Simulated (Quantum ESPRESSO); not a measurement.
# LaS (Fm-3m): converging a phonon run

Which settings are enough for the phonons of LaS (Fm-3m)?

Program: Quantum ESPRESSO 7.5. Level of theory: DFT LDA, scalar-relativistic, plane waves, GBRV ultrasoft pseudopotentials. Results are calculated unless marked as measured.

### 1. The structure

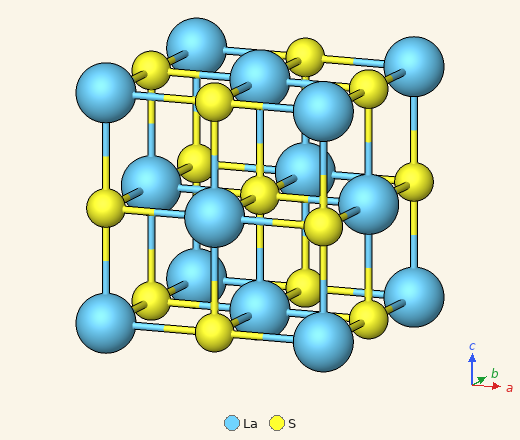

Start, viewed slightly off an axis; lanthanum blue, sulfur yellow. This picture shows the conventional cell, with its axes. Some periodic images of atoms are drawn too.

Structure file:

```cif
data_structure
_symmetry_space_group_name_H-M 'Fm-3m'
_symmetry_Int_Tables_number 225
_cell_length_a 5.8540
_cell_length_b 5.8540
_cell_length_c 5.8540
_cell_angle_alpha 90.000
_cell_angle_beta 90.000
_cell_angle_gamma 90.000
_cell_volume 200.61
loop_
_atom_site_label
_atom_site_type_symbol
_atom_site_symmetry_multiplicity
_atom_site_Wyckoff_symbol
_atom_site_fract_x
_atom_site_fract_y
_atom_site_fract_z
_atom_site_occupancy
La1 La 4 a 0.00000 0.00000 0.00000 1
S1 S 4 b 0.00000 0.50000 0.00000 1
```

### 2. A probe with smearing

A cheap run with smearing and empty bands tells whether the crystal has a gap, which decides between fixed occupations and smearing later on.

The input, probe.in:

```
&CONTROL
  calculation = 'scf'
  prefix      = 'x'
  outdir      = './tmp'
  pseudo_dir  = './pseudo'
  tprnfor     = .true.
  tstress     = .true.
  verbosity   = 'high'
/
&SYSTEM
  ibrav       = 0
  nat         = 2
  ntyp        = 2
  ecutwfc     = 40.0
  ecutrho     = 240.0
  occupations = 'smearing'
  smearing    = 'gaussian'
  degauss     = 0.01
/
&ELECTRONS
  conv_thr         = 1.0d-07
  mixing_beta      = 0.7
  electron_maxstep = 100
/
ATOMIC_SPECIES
 La    138.9055  La.upf
 S      32.0600  S.upf
CELL_PARAMETERS angstrom
    -2.927000000    0.000000000    2.927000000
     0.000000000    2.927000000    2.927000000
    -2.927000000    2.927000000    0.000000000
ATOMIC_POSITIONS crystal
 La     0.000000000   0.000000000   0.000000000
 S      0.500000000   0.500000000   0.500000000
K_POINTS automatic
 6 6 6 0 0 0
```

Command:

```console
$ OMP_NUM_THREADS=1 mpirun -n 4 pw.x -nk 4 -in probe.in > probe.out
```

The log of the run:

```text
[banners, grids, parts of the stress and lines that vanish by symmetry left out]
Program PWSCF v.7.5
     Message from routine setup:
     using ibrav=0 with symmetry is DISCOURAGED, use correct ibrav instead
[...]
kinetic-energy cutoff     =      40.0000  Ry
     charge density cutoff     =     240.0000  Ry
     scf convergence threshold =      1.0E-07
[...]
Exchange-correlation=  SLA  PZ   NOGX NOGC
                           (   1   1   0   0   0   0   0)
[...]
48 Sym. Ops., with inversion, found
[...]
(     0          1          0      )
                  (     0          0          1      )
[...]
(  0.0000000  1.0000000  0.0000000 )
                  ( -0.0000000 -0.0000000  1.0000000 )
[...]
(     1          0         -1      )
                  (     0          0         -1      )
[...]
( -0.0000000 -1.0000000 -0.0000000 )
[...]
(     0          1         -1      )
                  (     0          1          0      )
[...]
( -1.0000000  0.0000000  0.0000000 )
                  (  0.0000000  1.0000000 -0.0000000 )
[...]
number of k points=    16  Gaussian smearing, width (Ry)=  0.0100
[...]
End of self-consistent calculation
[...]
the Fermi energy is    11.7410 ev
!    total energy              =    -126.63698273 Ry
[...]
convergence has been achieved in  10 iterations
[...]
atom    1 type  1   force =    -0.00000000    0.00000000    0.00000000
     atom    2 type  2   force =    -0.00000000   -0.00000000   -0.00000000
[...]
Total force =     0.000000     Total SCF correction =     0.000000
[...]
total   stress  (Ry/bohr**3)                   (kbar)     P=      -38.91
[...]
XML data file, charge density, pseudopotentials, collected wavefunctions

   JOB DONE.
```

The job ended after 5.8 s (4 MPI ranks of AMD EPYC 7B13 (Zen 3), shared host; 22 s of CPU time).

Read from the output:

```
volume per atom   : 25.08 Å³
pressure          : -3.891 GPa
gap on the k-mesh : 0 eV
```

No gap opens on this mesh, so smearing is kept; the start stands at -3.9 GPa.

### 3. Relaxation

The relaxation runs at a cutoff a fifth above that of the response, since stress converges more slowly with the basis than frequencies do. Forces and stress are brought to rest with tight thresholds.

The input, relax.in:

```
&CONTROL
  calculation   = 'vc-relax'
  prefix        = 'x'
  outdir        = './tmp'
  pseudo_dir    = './pseudo'
  tprnfor       = .true.
  tstress       = .true.
  forc_conv_thr = 2.0d-05
  etot_conv_thr = 1.0d-07
  nstep         = 40
/
&SYSTEM
  ibrav       = 0
  nat         = 2
  ntyp        = 2
  ecutwfc     = 48
  ecutrho     = 288.0
  occupations = 'smearing'
  smearing    = 'mv'
  degauss     = 0.02
/
&ELECTRONS
  conv_thr         = 1.0d-11
  mixing_beta      = 0.7
  electron_maxstep = 100
/
&IONS
/
&CELL
  press_conv_thr = 0.2
/
ATOMIC_SPECIES
 La    138.9055  La.upf
 S      32.0600  S.upf
CELL_PARAMETERS angstrom
    -2.927000000    0.000000000    2.927000000
     0.000000000    2.927000000    2.927000000
    -2.927000000    2.927000000    0.000000000
ATOMIC_POSITIONS crystal
 La     0.000000000   0.000000000   0.000000000
 S      0.500000000   0.500000000   0.500000000
K_POINTS automatic
 12 12 12 0 0 0
```

Command:

```console
$ OMP_NUM_THREADS=1 mpirun -n 4 pw.x -nk 4 -in relax.in > relax.out
```

The log of the run:

```text
[banners, grids, parts of the stress and lines that vanish by symmetry left out]
[banner, memory and clock lines left out]
Program PWSCF v.7.5

[...]
kinetic-energy cutoff     =      48.0000  Ry
     charge density cutoff     =     288.0000  Ry
     scf convergence threshold =      1.0E-11
[...]
energy convergence thresh.=      1.0E-07
     force convergence thresh. =      2.0E-05
     press convergence thresh. =      2.0E-01
     Exchange-correlation=  SLA  PZ   NOGX NOGC
                           (   1   1   0   0   0   0   0)
[...]
48 Sym. Ops., with inversion, found
[...]
number of k points=    72  Marzari-Vanderbilt smearing, width (Ry)=  0.0200
[...]
c_bands:  1 eigenvalues not converged
     c_bands:  2 eigenvalues not converged
     c_bands:  1 eigenvalues not converged
[...]
c_bands:  2 eigenvalues not converged
[...]
End of self-consistent calculation
[...]
the Fermi energy is    11.6286 ev
!    total energy              =    -126.63500963 Ry
[...]
convergence has been achieved in  20 iterations
[...]
atom    1 type  1   force =     0.00000000    0.00000000   -0.00000000
     atom    2 type  2   force =    -0.00000000   -0.00000000    0.00000000
     Total force =     0.000000     Total SCF correction =     0.000000
[...]
total   stress  (Ry/bohr**3)                   (kbar)     P=      -38.07
[...]
number of bfgs steps    =   0
[...]
CELL_PARAMETERS (angstrom)
[...]
ATOMIC_POSITIONS (crystal)
La              -0.0000000000        0.0000000000        0.0000000000
S                0.5000000000        0.5000000000        0.5000000000
[...]
New effective cutoffs (rho, wfc):  291.19   48.62
[...]
End of self-consistent calculation
[...]
the Fermi energy is    11.8746 ev
!    total energy              =    -126.63634550 Ry
[...]
convergence has been achieved in   8 iterations
[...]
atom    1 type  1   force =    -0.00000000   -0.00000000    0.00000000
     atom    2 type  2   force =     0.00000000    0.00000000    0.00000000
     Total force =     0.000000     Total SCF correction =     0.000000
[...]
total   stress  (Ry/bohr**3)                   (kbar)     P=      -22.16
[...]
number of bfgs steps    =   1
[...]
CELL_PARAMETERS (angstrom)
[...]
ATOMIC_POSITIONS (crystal)
La               0.0000000000        0.0000000000       -0.0000000000
S                0.5000000000        0.5000000000        0.5000000000
[...]
New effective cutoffs (rho, wfc):  296.38   49.49
[...]
End of self-consistent calculation
[...]
the Fermi energy is    12.2150 ev
!    total energy              =    -126.63694828 Ry
[...]
convergence has been achieved in  16 iterations
[...]
atom    1 type  1   force =     0.00000000   -0.00000000   -0.00000000
     atom    2 type  2   force =     0.00000000    0.00000000    0.00000000
     Total force =     0.000000     Total SCF correction =     0.000000
[...]
total   stress  (Ry/bohr**3)                   (kbar)     P=        1.93
[...]
number of bfgs steps    =   2
[...]
CELL_PARAMETERS (angstrom)
[...]
ATOMIC_POSITIONS (crystal)
[...]
New effective cutoffs (rho, wfc):  295.97   49.42
[...]
End of self-consistent calculation
[...]
the Fermi energy is    12.1879 ev
!    total energy              =    -126.63695252 Ry
[...]
convergence has been achieved in   6 iterations
[...]
atom    1 type  1   force =     0.00000000    0.00000000    0.00000000
     atom    2 type  2   force =    -0.00000000   -0.00000000    0.00000000
     Total force =     0.000000     Total SCF correction =     0.000000
[...]
total   stress  (Ry/bohr**3)                   (kbar)     P=       -0.08
[...]
number of bfgs steps    =   3
[...]
CELL_PARAMETERS (angstrom)
[...]
ATOMIC_POSITIONS (crystal)
[...]
New effective cutoffs (rho, wfc):  295.98   49.42
[...]
End of self-consistent calculation
[...]
the Fermi energy is    12.1890 ev
!    total energy              =    -126.63695252 Ry
[...]
convergence has been achieved in   4 iterations
[...]
atom    1 type  1   force =    -0.00000000    0.00000000   -0.00000000
     atom    2 type  2   force =     0.00000000    0.00000000   -0.00000000
     Total force =     0.000000     Total SCF correction =     0.000000
[...]
total   stress  (Ry/bohr**3)                   (kbar)     P=       -0.00
[...]
bfgs converged in   5 scf cycles and   4 bfgs steps
[...]
End of BFGS Geometry Optimization
     Final enthalpy           =    -126.6369525237 Ry
     File ./tmp/x.bfgs deleted, as requested
[...]
CELL_PARAMETERS (angstrom)
[...]
ATOMIC_POSITIONS (crystal)
La               0.0000000000        0.0000000000       -0.0000000000
S                0.5000000000        0.5000000000        0.5000000000
[...]
Final scf calculation at the relaxed structure.
[...]
kinetic-energy cutoff     =      48.0000  Ry
     charge density cutoff     =     288.0000  Ry
     scf convergence threshold =      1.0E-13
[...]
press convergence thresh. =      2.0E-01
     Exchange-correlation=  SLA  PZ   NOGX NOGC
                           (   1   1   0   0   0   0   0)
[...]
48 Sym. Ops., with inversion, found
[...]
number of k points=    72  Marzari-Vanderbilt smearing, width (Ry)=  0.0200
[...]
c_bands:  1 eigenvalues not converged
     c_bands:  1 eigenvalues not converged
[...]
End of self-consistent calculation
[...]
the Fermi energy is    12.1891 ev
!    total energy              =    -126.63694350 Ry
[...]
convergence has been achieved in  27 iterations
[...]
atom    1 type  1   force =     0.00000000    0.00000000    0.00000000
     atom    2 type  2   force =     0.00000000    0.00000000    0.00000000
     Total force =     0.000000     Total SCF correction =     0.000000
[...]
total   stress  (Ry/bohr**3)                   (kbar)     P=        0.01
[...]
XML data file, charge density, pseudopotentials, collected wavefunctions
```

Wall time 81 s (4 MPI ranks).

Relaxation path:

| step | energy less that of the first step (eV) | largest force (eV/Å) | pressure (GPa) | volume (Å³) |
| --- | --- | --- | --- | --- |
| 1 | 0.0000 | 0.0000 | -3.81 | 50.15 |
| 2 | -0.0182 | 0.0000 | -2.22 | 49.19 |
| 3 | -0.0264 | 0.0000 | 0.19 | 47.90 |
| 4 | -0.0264 | 0.0000 | -0.01 | 48.00 |
| 5 | -0.0264 | 0.0000 | 0.00 | 48.00 |
| 6 | -0.0263 | 0.0000 | 0.00 | 48.00 |

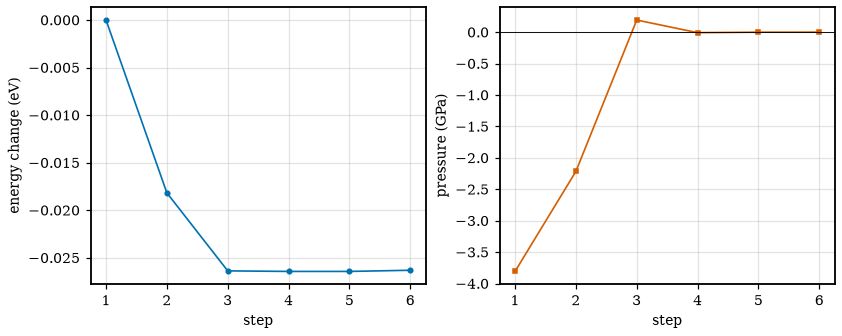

Energy and pressure along the relaxation.

| conventional cell, symmetrised | before | after | change |
| --- | --- | --- | --- |
| a (Å) | 5.854 | 5.769 | -1.5 % |
| b (Å) | 5.854 | 5.769 | -1.5 % |
| c (Å) | 5.854 | 5.769 | -1.5 % |
| volume (Å³/atom) | 25.08 | 24.00 | -4.3 % |

The relaxed structure:

```cif
data_structure
_symmetry_space_group_name_H-M 'P 1'
_symmetry_Int_Tables_number 1
_cell_length_a 4.0792
_cell_length_b 4.0792
_cell_length_c 4.0792
_cell_angle_alpha 60.000
_cell_angle_beta 60.000
_cell_angle_gamma 60.000
_cell_volume 48.00
loop_
_atom_site_label
_atom_site_type_symbol
_atom_site_fract_x
_atom_site_fract_y
_atom_site_fract_z
_atom_site_occupancy
La1 La 0.00000 0.00000 0.00000 1
S2 S 0.50000 0.50000 0.50000 1
```

The last row of the table of steps is pw.x's closing run on a basis chosen anew for the final cell, so its energy can jump.

Read from the output:

* volume per atom: 24.00 Å³
* pressure: 0.001 GPa

The volume changes by -4.3 % from the cell with which this run began.

### 4. Self-consistent run for the response

The response is built on this ground state, so it is converged far tighter than an energy would need. Smearing stays on, as the first look found no gap above 0.3 eV.

The input, scf.in:

```
&CONTROL
  calculation = 'scf'
  prefix      = 'x'
  outdir      = './tmp'
  pseudo_dir  = './pseudo'
  tprnfor     = .true.
  tstress     = .true.
/
&SYSTEM
  ibrav       = 0
  nat         = 2
  ntyp        = 2
  ecutwfc     = 40.0
  ecutrho     = 240.0
  occupations = 'smearing'
  smearing    = 'mv'
  degauss     = 0.02
/
&ELECTRONS
  conv_thr         = 1.0d-12
  mixing_beta      = 0.7
  electron_maxstep = 100
/
ATOMIC_SPECIES
 La    138.9055  La.upf
 S      32.0600  S.upf
CELL_PARAMETERS angstrom
    -2.884408445    0.000000000    2.884408445
     0.000000000    2.884408445    2.884408445
    -2.884408445    2.884408445    0.000000000
ATOMIC_POSITIONS crystal
 La     0.000000000   0.000000000   0.000000000
 S      0.500000000   0.500000000   0.500000000
K_POINTS automatic
 12 12 12 0 0 0
```

Command:

```console
$ OMP_NUM_THREADS=1 mpirun -n 4 pw.x -nk 4 -in scf.in > scf.out
```

The log of the run:

```text
[banners, grids, parts of the stress and lines that vanish by symmetry left out]
[banner, memory and clock lines left out]
Program PWSCF v.7.5

[...]
kinetic-energy cutoff     =      40.0000  Ry
     charge density cutoff     =     240.0000  Ry
     scf convergence threshold =      1.0E-12
[...]
Exchange-correlation=  SLA  PZ   NOGX NOGC
                           (   1   1   0   0   0   0   0)
[...]
48 Sym. Ops., with inversion, found
[...]
number of k points=    72  Marzari-Vanderbilt smearing, width (Ry)=  0.0200
[...]
c_bands:  1 eigenvalues not converged
     c_bands:  1 eigenvalues not converged
     c_bands:  2 eigenvalues not converged
     c_bands:  1 eigenvalues not converged
[...]
End of self-consistent calculation
[...]
the Fermi energy is    12.1891 ev
!    total energy              =    -126.63691808 Ry
[...]
convergence has been achieved in  20 iterations
[...]
atom    1 type  1   force =     0.00000000    0.00000000   -0.00000000
     atom    2 type  2   force =    -0.00000000   -0.00000000    0.00000000
     Total force =     0.000000     Total SCF correction =     0.000000
[...]
total   stress  (Ry/bohr**3)                   (kbar)     P=        0.04
[...]
XML data file, charge density, pseudopotentials, collected wavefunctions
```

Elapsed: 16 s, on 4 MPI ranks.

Read from the output:

* pressure: 0.004 GPa

The cell stands at 0.004 GPa, close enough for phonons.

[end of part 1 of 3]

[Host names and launcher messages were left out of these logs when they were recorded.]

[Logs are printed without paths, hosts, clocks, repeated set-up lines and the standing remarks that a program may print on its own settings, such as how far it seeks lower states.]

[Hosts, paths, dates, database ids (printed as entryN), source tags and the programs' standing remarks are cut or masked in the printed files.]
